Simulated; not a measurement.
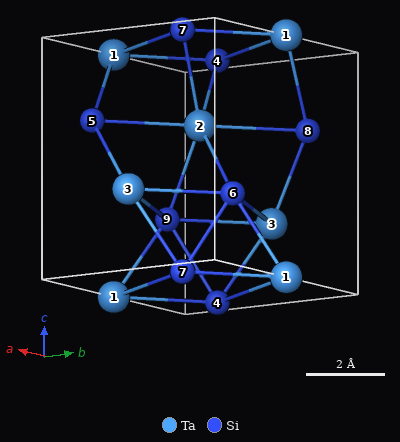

The structure (ball-and-stick view of the cell of the calculation, seen at an oblique angle; atoms are numbered from 1 in the order of the input).

Run report: TaSi2 (charge −0.25), single-point calculation

TaSi2 (9 atoms in the cell, total charge −0.25), computed with DFT PBE, scalar-relativistic, plane waves, PAW, no spin polarisation.

The structure derives from an entry of the Crystallography Open Database. Figures and captions count atoms from 1; the log counts them from 0 in places.

## What the program printed
```
Engine: dft, x86_64-unknown-linux-gnu
Pseudopotentials: kind: paw
Pseudopotential: Ta, paw, valence charge 13, recommended cutoff 420 eV (normal), Ta.paw
Pseudopotential: Si, paw, valence charge 4, recommended cutoff 420 eV (normal), Si.paw
Functional definition: PBE
  parameter kappa = 0.804
  parameter beta = 0.06672455060314922
  exchange = pbe_x(kappa = kappa, mu = beta*pi^2/3)
  correlation = pbe_c(beta = beta)
Crystal: 9 atoms, lattice volume = 130.215 Å³
Basis set: ecut = 500 eV, 3281 PW (Γ), exchange–correlation on 72×72×96 points (8 copies of the dense FFT grid, shifted against one another)
Bands: 41, of which v1, the nominal top of the filled ones, is band 32 counted from 1 (31 counted from 0)
Symmetry: 12 space group operations
Space group: P6422 (ITA 181), of the structure as read, at distance tolerance 5.1e-5 Å
k-points: 48 of 486 (time reversal used)
Non-local potential: Ta, projectors of the file, l = 0: 3, l = 1: 2, l = 2: 2, l = 3: 1
Non-local potential: Si, projectors of the file, l = 0: 2, l = 1: 2, l = 2: 2
PAW form: soft (Blöchl's): semilocal exchange-correlation on the pseudo side does not see the compensation charge
PAW one-centre angular grid: Ta, 590 points (default); XC on 64 Gauss nodes
PAW one-centre angular grid: Si, 110 points (default); XC on 64 Gauss nodes
Initial density: superposition of atomic densities (neutral atoms scaled as one to the charged cell's electrons: chi_scale 0, normalization atom), corrected by the library's trained network
Initial wavefunctions: pseudopotential atomic-orbital guess
Functional: x = pbe(κ = 0.804, μ = 0.2195149727645171), c = pbe(β = 0.06672455060314922)
SCF iter   1: F=—  HF=-33612.110515 eV  |F-HF|=—  |Δ(HF+E_count)|=         —  Δρ=6.45e-3  dr2=7.31e-2  ethr=1.77e-3  ⟨swp⟩=7.1  Hψ=9322  notcnv=0  defer=10
preconditioner: auto → Kerker (q_TF=auto, 2.419 Å⁻¹)  [metal: Δε(μ)=0.014 eV  Ē_g=7.404 eV  σ=0.050 eV  W_gap=0.16  n_scr=22 (ndim 8)  ℏωp=20.4 eV  f_vac=0.000  D(μ)=4.65/eV (n_scr^D=34)]
SCF iter   2: F=—  HF=-33612.095405 eV  |F-HF|=—  |Δ(HF+E_count)|=   1.51e-2  Δρ=3.09e-3  dr2=1.25e-2  ethr=1.16e-4  ⟨swp⟩=2.6  Hψ=2979  notcnv=0  defer=90
SCF iter   3: F=—  HF=-33612.093494 eV  |F-HF|=—  |Δ(HF+E_count)|=   1.91e-3  Δρ=6.88e-4  dr2=4.26e-4  ethr=1.98e-5  ⟨swp⟩=2.6  Hψ=3033  notcnv=0  defer=90
SCF iter   4: F=—  HF=-33612.093497 eV  |F-HF|=—  |Δ(HF+E_count)|=   2.67e-6  Δρ=1.11e-4  dr2=2.30e-5  ethr=6.74e-7  ⟨swp⟩=2.1  Hψ=2605  notcnv=0  defer=90
SCF iter   5: F=—  HF=-33612.093461 eV  |F-HF|=—  |Δ(HF+E_count)|=   3.59e-5  Δρ=2.24e-5  dr2=6.69e-7  ethr=3.64e-8  ⟨swp⟩=2.3  Hψ=2891  notcnv=0  defer=90
SCF iter   6: F=-33612.093461 eV  HF=-33612.093461 eV  |F-HF|=4.87e-9  |Δ(HF+E_count)|=   7.04e-8  Δρ=3.48e-6  dr2=1.73e-8  ethr=1.58e-10  ⟨swp⟩=11.0  Hψ=8983  notcnv=0
SCF 1 converged in 6 iterations: F = -33612.093461 eV  dr2 = 1.73e-8
  greatest PAW one-centre occupation: 1.000 electrons in one spin orbital (limit 2), on the Ta atom at site 0 (counted from 0), in its partial waves of l = 0
SCF converged after 6 iterations
Free energy (F): -33612.093461 eV
Harris-Foulkes:  -33612.093461 eV  (|F-HF|=4.87e-9)
Internal energy: -33612.087420 eV  (E = F + TS)
E sigma→0 (E₀):  -33612.090441 eV
Entropy (-TS):   -0.006040 eV (-0.671 meV/atom)
Fermi energy:    15.260459 eV
--- Per-component energies (eV) ---
  E_band       = -251.352255
  E_kinetic    = 1367.825224
  E_local      = -2337.422940  (includes V_loc(G=0)·N_el)
  E_nonlocal   = 197.643638
  E_hartree    = 895.223401
  E_xc         = -1001.481850
  E_vxc        = -912.781281  (∫ρ·V_xc dr)
  E_paw        = -28268.261196  (= ΣΔE_a)
  E_vpaw       = -357.065952  (= ΣTr[D̂ρ^β])
  E_aug_tail   = 0.000268  (compensation charges beyond the density's cutoff)
  E_ewald      = -4465.613967
  E_smearing   = -0.006040  (= −TS)
  E_closure    = 0.000000  (closes the sum)
  E_deformation_potential = -5.736520  (in the stress; not in F)
  Σ components = -33612.093461   (vs F -33612.093461, Δ=0.00e0)
--- Forces (eV/Å), atoms counted from 1 ---
  atom   1  Ta    -0.00000000     0.00000000     0.00000000
  atom   2  Ta     0.00000000     0.00000000     0.00000000
  atom   3  Ta     0.00000000    -0.00000000    -0.00000000
  atom   4  Si    -0.00000000    -0.02060663     0.00000000
  atom   5  Si     0.01784586    -0.01030331    -0.00000000
  atom   6  Si     0.01784586     0.01030331     0.00000000
  atom   7  Si    -0.00000000     0.02060663    -0.00000000
  atom   8  Si    -0.01784586     0.01030331     0.00000000
  atom   9  Si    -0.01784586    -0.01030331    -0.00000000
  max |Σ_I F_I| component: 4.86e-17 eV/Å
--- Stress (GPa, compression-positive) ---
        0.569449      -0.000000       0.000000
       -0.000000       0.569449       0.000000
        0.000000       0.000000       0.936074
  P = ⅓ Tr σ = 0.6917 GPa (6.917 kbar)
--- Band table (eV; the first three rows and the last of 48) ---
  k-point 0: bands = ["-52.3944", "-52.3790", "-52.3790", "-19.0943", "-19.0943", "-19.0900", "-19.0224", "-19.0224", "-18.9311", "-18.9232", "-18.9179", "-18.9179", "1.7925", "5.1106", "5.1106", "8.6275", "9.2155", "9.2155", "9.3427", "9.3427", "10.3746", "11.3259", "11.3259", "11.7033", "12.6415", "12.6415", "12.6837", "12.6837", "12.7346", "13.0021", "13.0021", "13.6911", "15.9318", "18.1672", "18.1672", "18.6276", "18.7461", "18.7551", "19.0931", "19.0931", "19.2174"]
  k-point 1: bands = ["-52.3938", "-52.3824", "-52.3763", "-19.1203", "-19.0853", "-19.0612", "-19.0257", "-19.0237", "-18.9383", "-18.9329", "-18.9251", "-18.9010", "1.9015", "4.2350", "5.9826", "8.7197", "8.9431", "9.2419", "9.5373", "9.7067", "10.3434", "10.4582", "11.0799", "11.4029", "12.4790", "12.7230", "12.8521", "12.9399", "12.9837", "13.0889", "13.5248", "13.6391", "16.3075", "17.5402", "18.1543", "18.5338", "18.7422", "18.7721", "19.0148", "19.1825", "19.2083"]
  k-point 2: bands = ["-52.3920", "-52.3859", "-52.3746", "-19.1368", "-19.0720", "-19.0347", "-19.0290", "-19.0246", "-18.9585", "-18.9390", "-18.9302", "-18.8887", "2.2232", "3.4256", "6.7693", "8.7639", "8.9834", "9.3452", "9.3619", "9.8472", "10.2509", "10.4487", "10.5066", "10.7927", "12.4353", "12.6508", "12.7886", "12.9525", "13.0804", "13.2320", "13.5276", "14.9647", "16.8683", "17.7016", "17.7753", "18.1765", "18.6328", "18.6592", "18.8644", "19.1770", "19.1921"]
  k-point 47: bands = ["-52.3891", "-52.3816", "-52.3816", "-19.1334", "-19.1105", "-19.1105", "-19.0007", "-19.0007", "-18.9499", "-18.9173", "-18.9173", "-18.8997", "4.7082", "4.7082", "5.2855", "6.1484", "6.1484", "7.2544", "9.9269", "10.3548", "10.3548", "10.6488", "12.3960", "12.3960", "12.6212", "12.6212", "12.6492", "12.8206", "14.4493", "14.4493", "15.0509", "15.0509", "16.1445", "16.7521", "16.7521", "17.5131", "18.0322", "18.0322", "18.6249", "18.7360", "18.7360"]
--- Bader charges: 9 sites ---
  site symbol  charge [e]  shift [e]
     0     Ta      0.8202     0.0026
     1     Ta      0.8202     0.0026
     2     Ta      0.8202     0.0026
     3     Si     -0.4518     0.0013
     4     Si     -0.4518     0.0013
     5     Si     -0.4518     0.0013
     6     Si     -0.4518     0.0013
     7     Si     -0.4518     0.0013
     8     Si     -0.4518     0.0013
  estimated error of the sums over rays = 5.0e-4 e
```

This output came from the following input.

## The input
```yaml
crystal:
  lattice:
    - [4.7839, 0.0, 0.0]
    - [-2.39195, 4.1429789292, 0.0]
    - [0.0, 0.0, 6.57]
  atoms:
    - { symbol: Ta, position: [0.5, 0.0, 0.0] }
    - { symbol: Ta, position: [0.5, 0.5, 0.6666666667] }
    - { symbol: Ta, position: [0.0, 0.5, 0.3333333333] }
    - { symbol: Si, position: [0.15897, 0.31794, 0.0] }
    - { symbol: Si, position: [0.84103, 0.15897, 0.6666666667] }
    - { symbol: Si, position: [0.68206, 0.84103, 0.3333333333] }
    - { symbol: Si, position: [0.84103, 0.68206, 0.0] }
    - { symbol: Si, position: [0.15897, 0.84103, 0.6666666667] }
    - { symbol: Si, position: [0.31794, 0.15897, 0.3333333333] }
total_charge: -0.25
basis:
  ecutwfc: 500
  fft_grid_basis: typed
kpoints:
  mp_grid: { grid: [9, 9, 6] }
hamiltonian:
  xc: pbe
  pseudopotentials: { kind: paw }
scf:
  occupations: { method: gaussian, width: 0.05 }
output:
  forces: true
  stress: true
  eigenvalues: true
  bader: true
  write_density: true
  volumetric_format: npy
```

Launched with:
```bash
dft run input.yaml --threads 2 --pin off --max-ram 4096MiB --backend cpu --events-out ev --progress --plain --runs-dir out
```

## Summary

```tsv
quantity	value
outcome	converged
space group (tolerance 0.01 Å)	P6₄22 (181)
electrons treated	63.250
free energy	−33612.0935 eV
Fermi energy	15.260 eV
gap on the k-point mesh	none (metallic)
pressure	0.69 GPa
largest force (length of the vector)	0.021 eV/Å
hardware	2 threads of AMD EPYC (Zen 3), 32 GiB of memory available, shared host
wall time	1.8 min (CPU time 3.7 min)
peak memory	0.57 GiB
```

## Remarks

Spin–orbit coupling is left out, which matters for Ta.
